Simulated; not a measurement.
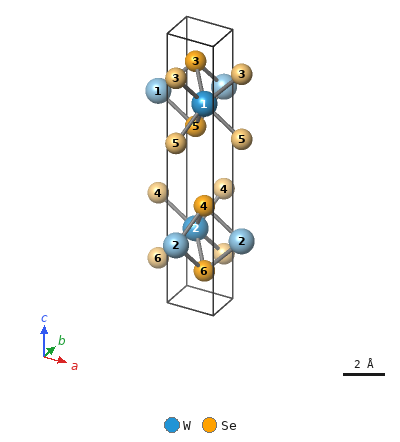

The input geometry (ball-and-stick view of the cell of the calculation, seen slightly off an axis; neighbours outside the cell are drawn fainter; atoms are numbered from 1 in the order of the input). An atom can appear more than once, as a periodic image. Near neighbours in the periodic cell (some may lie outside the picture): W has 6 Se at 2.54 Å; Se has 3 W at 2.54 Å.

WSe2: single-point calculation

WSe2 (P6₃/mmc, 6 atoms in the cell), computed with DFT PBEsol, scalar-relativistic, plane waves, PAW, no spin polarisation.

The structure derives from a Materials Project entry. Figures and captions count atoms from 1; the log counts them from 0 in places.

### Input
```yaml
crystal:
  lattice:
    - [3.3199329218, 0.0, 0.0]
    - [-1.6599664609, 2.8751462491, 0.0]
    - [0.0, 0.0, 13.7371873]
  atoms:
    - { symbol: W, position: [0.66666667, 0.33333333, 0.75] }
    - { symbol: W, position: [0.33333333, 0.66666667, 0.25] }
    - { symbol: Se, position: [0.33333333, 0.66666667, 0.87100079] }
    - { symbol: Se, position: [0.66666667, 0.33333333, 0.37100079] }
    - { symbol: Se, position: [0.33333333, 0.66666667, 0.62899921] }
    - { symbol: Se, position: [0.66666667, 0.33333333, 0.12899921] }
basis:
  ecutwfc: 420
kpoints:
  mp_grid: { grid: [6, 6, 2] }
hamiltonian:
  xc: pbesol
scf:
  occupations: { method: gaussian, width: 0.1 }
output:
  forces: true
  stress: true
  eigenvalues: true
```

Run on 2 threads of Intel Xeon (Granite Rapids), 32 GiB of memory available, shared host.

Run as:
```bash
dft run input.yaml --threads 2 --pin off --max-ram 5120MiB --backend cpu --events-out ev --progress --plain --runs-dir out
```

### Log
```
Engine: dft, x86_64-unknown-linux-gnu
Pseudopotentials: kind: paw
Pseudopotential: W, paw, valence charge 14, recommended cutoff 420 eV (normal), W.paw
Pseudopotential: Se, paw, valence charge 16, recommended cutoff 420 eV (normal), Se.paw
Functional definition: PBEsol
  exchange = pbesol_x
  correlation = pbesol_c
Crystal: 6 atoms, lattice volume = 131.125 Å³
Basis set: ecut = 420 eV, 2589 PW (Γ), exchange–correlation on 48×48×192 points (8 copies of the dense FFT grid, shifted against one another)
Bands: 56, of which v1, the nominal top of the filled ones, is band 46 counted from 1 (45 counted from 0)
Symmetry: 24 space group operations
Space group: P63/mmc (ITA 194), of the structure as read, at distance tolerance 5.1e-5 Å
k-points: 14 of 72
Non-local potential: W, projectors of the file, l = 0: 3, l = 1: 2, l = 2: 2, l = 3: 1
Non-local potential: Se, projectors of the file, l = 0: 2, l = 1: 2, l = 2: 3, l = 3: 1
PAW form: soft (Blöchl's): semilocal exchange-correlation on the pseudo side does not see the compensation charge
PAW frozen core: W, regenerated for the run's functional, and the local potential with it (the file was generated under x = pbe(κ = 0.804, μ = 0.2195149727645171), c = pbe(β = 0.06672455060314922))
PAW frozen core: Se, regenerated for the run's functional, and the local potential with it (the file was generated under x = pbe(κ = 0.804, μ = 0.2195149727645171), c = pbe(β = 0.06672455060314922))
PAW one-centre angular grid: W, 590 points (default); XC on 64 Gauss nodes
PAW one-centre angular grid: Se, 590 points (default); XC on 64 Gauss nodes
Initial density: superposition of atomic densities (neutral atoms: chi_scale 0, normalization atom), corrected by the library's trained network
Initial wavefunctions: pseudopotential atomic-orbital guess
Functional: x = pbesol(κ = 0.804, μ = 0.12345679012345678), c = pbesol(β = 0.046)
SCF iter   1: F=—  HF=-42213.475540 eV  |F-HF|=—  |Δ(HF+E_count)|=         —  Δρ=5.19e-3  dr2=4.26e-2  ethr=1.77e-3  ⟨swp⟩=6.0  Hψ=2818  notcnv=0
preconditioner: auto → Resta (q_TF=auto, 2.572 Å⁻¹)  ε∞=5.8  [insulator: Δε(μ)=1.189 eV  Ē_g=8.838 eV  σ=0.100 eV  W_gap=1.00  n_scr=40 (ndim 8)  ℏωp=19.5 eV  f_vac=0.124  D(μ)=0.00/eV (n_scr^D=0)  ε∞_Penn≈5.8]
SCF iter   2: F=—  HF=-42213.475173 eV  |F-HF|=—  |Δ(HF+E_count)|=   3.67e-4  Δρ=2.72e-3  dr2=4.10e-3  ethr=4.63e-5  ⟨swp⟩=2.4  Hψ=1127  notcnv=0
SCF iter   3: F=—  HF=-42213.476513 eV  |F-HF|=—  |Δ(HF+E_count)|=   1.34e-3  Δρ=1.46e-3  dr2=1.25e-3  ethr=4.46e-6  ⟨swp⟩=2.8  Hψ=1306  notcnv=0
automatic band count: iteration 3 solves 54 bands in place of 56: the levels show a gap, and the empty bands left out lie too high to hold charge; the band table lists the bands solved (type scf.n_extra_bands for more)
SCF iter   4: F=—  HF=-42213.477288 eV  |F-HF|=—  |Δ(HF+E_count)|=   7.75e-4  Δρ=1.25e-4  dr2=2.16e-5  ethr=1.36e-6  ⟨swp⟩=2.0  Hψ=960  notcnv=0
SCF iter   5: F=—  HF=-42213.477281 eV  |F-HF|=—  |Δ(HF+E_count)|=   7.73e-6  Δρ=2.95e-5  dr2=1.43e-6  ethr=2.35e-8  ⟨swp⟩=2.0  Hψ=1360  notcnv=0
SCF iter   6: F=—  HF=-42213.477281 eV  |F-HF|=—  |Δ(HF+E_count)|=   4.93e-7  Δρ=1.41e-5  dr2=3.17e-7  ethr=1.56e-9  ⟨swp⟩=2.0  Hψ=1362  notcnv=0
SCF iter   7: F=-42213.477282 eV  HF=-42213.477282 eV  |F-HF|=8.63e-8  |Δ(HF+E_count)|=   3.75e-7  Δρ=5.30e-6  dr2=5.05e-8  ethr=1.09e-10  ⟨swp⟩=6.1  Hψ=2973  notcnv=0
SCF 1 converged in 7 iterations: F = -42213.477282 eV  dr2 = 5.05e-8
  greatest PAW one-centre occupation: 1.000 electrons in one spin orbital (limit 2), on the Se atom at site 5 (counted from 0), in its partial waves of l = 2
SCF converged after 7 iterations
Free energy (F): -42213.477282 eV
Harris-Foulkes:  -42213.477282 eV  (|F-HF|=8.63e-8)
Internal energy: -42213.477282 eV  (E = F + TS)
E sigma→0 (E₀):  -42213.477282 eV
Fermi energy:    11.992056 eV
--- Per-component energies (eV) ---
  E_band       = -1813.735534
  E_kinetic    = 1376.226629
  E_local      = -12743.885067  (includes V_loc(G=0)·N_el)
  E_nonlocal   = -2361.946190
  E_hartree    = 6085.915950
  E_xc         = -944.412250
  E_vxc        = -870.522492  (∫ρ·V_xc dr)
  E_paw        = -24344.724345  (= ΣΔE_a)
  E_vpaw       = 614.556302  (= ΣTr[D̂ρ^β])
  E_aug_tail   = -0.002515  (compensation charges beyond the density's cutoff)
  E_ewald      = -9285.126880
  E_core_change = 4.477386  (= ΣΔE_core)
  E_smearing   = -0.000000  (= −TS)
  E_closure    = 0.000000  (closes the sum)
  Σ components = -42213.477282   (vs F -42213.477282, Δ=0.00e0)
--- Forces (eV/Å), atoms counted from 1 ---
  atom   1  W      0.00000000     0.00000000     0.00000000
  atom   2  W     -0.00000000    -0.00000000     0.00000000
  atom   3  Se     0.00000000    -0.00000000    -0.08887502
  atom   4  Se    -0.00000000     0.00000000    -0.08887502
  atom   5  Se    -0.00000000    -0.00000000     0.08887502
  atom   6  Se    -0.00000000     0.00000000     0.08887502
  max |Σ_I F_I| component: 2.78e-17 eV/Å
--- Stress (GPa, compression-positive) ---
       -3.515574       0.000000       0.000000
        0.000000      -3.515574      -0.000000
        0.000000      -0.000000      -1.345306
  P = ⅓ Tr σ = -2.7922 GPa (-27.922 kbar)
--- Band table (eV; the first three rows and the last of 14) ---
  k-point 0: bands = ["-62.7341", "-62.7341", "-36.3319", "-36.3319", "-36.3319", "-36.3319", "-36.3313", "-36.3313", "-36.3313", "-36.3313", "-36.3005", "-36.3005", "-36.3005", "-36.3005", "-36.2993", "-36.2993", "-36.2993", "-36.2993", "-36.2875", "-36.2875", "-36.2852", "-36.2851", "-27.0017", "-27.0017", "-26.8888", "-26.8888", "-26.8888", "-26.8888", "-3.5943", "-3.4841", "-2.3508", "-2.1576", "4.7140", "5.3657", "8.3113", "8.7940", "8.7940", "8.8009", "8.8009", "9.9153", "9.9153", "9.9375", "9.9375", "10.0640", "10.5712", "11.4033", "14.1120", "14.1120", "14.1337", "14.1337", "14.2826", "14.2826", "14.3760", "14.3760"]
  k-point 1: bands = ["-62.7341", "-62.7341", "-36.3319", "-36.3319", "-36.3319", "-36.3319", "-36.3313", "-36.3313", "-36.3313", "-36.3313", "-36.3005", "-36.3005", "-36.3005", "-36.3005", "-36.2993", "-36.2993", "-36.2993", "-36.2993", "-36.2875", "-36.2875", "-36.2852", "-36.2852", "-27.0017", "-27.0017", "-26.8888", "-26.8888", "-26.8888", "-26.8888", "-3.5428", "-3.5428", "-2.2512", "-2.2512", "5.0035", "5.0035", "8.7974", "8.7974", "8.7974", "8.7974", "9.0304", "9.0304", "9.9264", "9.9264", "9.9264", "9.9264", "11.1777", "11.1777", "14.1193", "14.1193", "14.1193", "14.1193", "14.3326", "14.3326", "14.3326", "14.3326"]
  k-point 2: bands = ["-62.7318", "-62.7318", "-36.3317", "-36.3317", "-36.3315", "-36.3315", "-36.3309", "-36.3309", "-36.3303", "-36.3303", "-36.3007", "-36.3007", "-36.3007", "-36.3006", "-36.2999", "-36.2999", "-36.2994", "-36.2994", "-36.2871", "-36.2870", "-36.2847", "-36.2846", "-26.9906", "-26.9905", "-26.9430", "-26.9430", "-26.9014", "-26.9014", "-3.2008", "-3.0931", "-2.1485", "-1.9758", "5.2108", "5.8535", "7.7292", "7.7577", "7.8491", "8.5857", "9.1611", "9.1803", "9.3331", "9.3642", "9.6914", "10.3259", "10.5305", "10.8640", "13.1287", "13.6133", "13.7492", "13.8262", "13.9219", "13.9510", "14.6682", "14.7633"]
  k-point 13: bands = ["-62.7239", "-62.7239", "-36.3303", "-36.3303", "-36.3291", "-36.3291", "-36.3290", "-36.3290", "-36.3289", "-36.3289", "-36.3023", "-36.3023", "-36.3013", "-36.3013", "-36.3004", "-36.3004", "-36.3003", "-36.3003", "-36.2855", "-36.2855", "-36.2829", "-36.2829", "-27.0504", "-27.0504", "-27.0247", "-27.0247", "-26.9512", "-26.9512", "-1.3304", "-1.3304", "-1.1845", "-1.1845", "5.8456", "5.8456", "5.9577", "5.9577", "6.8548", "6.8548", "7.3791", "7.3791", "8.0220", "8.0220", "8.9037", "8.9037", "11.1893", "11.1893", "12.7121", "12.7121", "14.0232", "14.0232", "14.6767", "14.6767", "15.8869", "15.8869"]
```

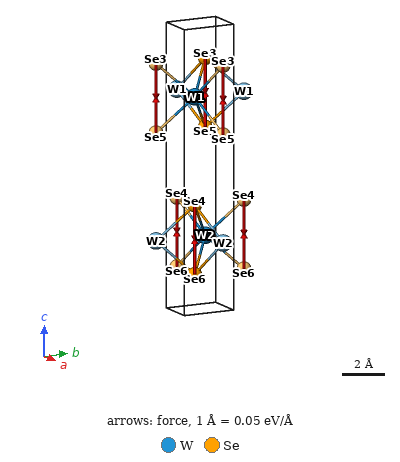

Forces on the atoms as red arrows (ball-and-stick view of the cell of the calculation, seen slightly off an axis; neighbours outside the cell are drawn fainter; atoms are numbered from 1 in the order of the input). The largest act on all 4 Se atoms (0.09 eV/Å). The geometry is not a stationary point of this energy.

### Summary

- outcome: converged
- space group (tolerance 0.01 Å): P6₃/mmc (194)
- electrons treated: 92
- free energy: −42213.4773 eV
- Fermi energy: 11.992 eV
- gap on the k-point mesh: 1.19 eV
- pressure: −2.79 GPa
- largest force (length of the vector): 0.089 eV/Å
- wall time: 1.9 s (CPU time 3.5 s)
- peak memory: 0.5 GiB

Spin–orbit coupling is left out, which matters for W.
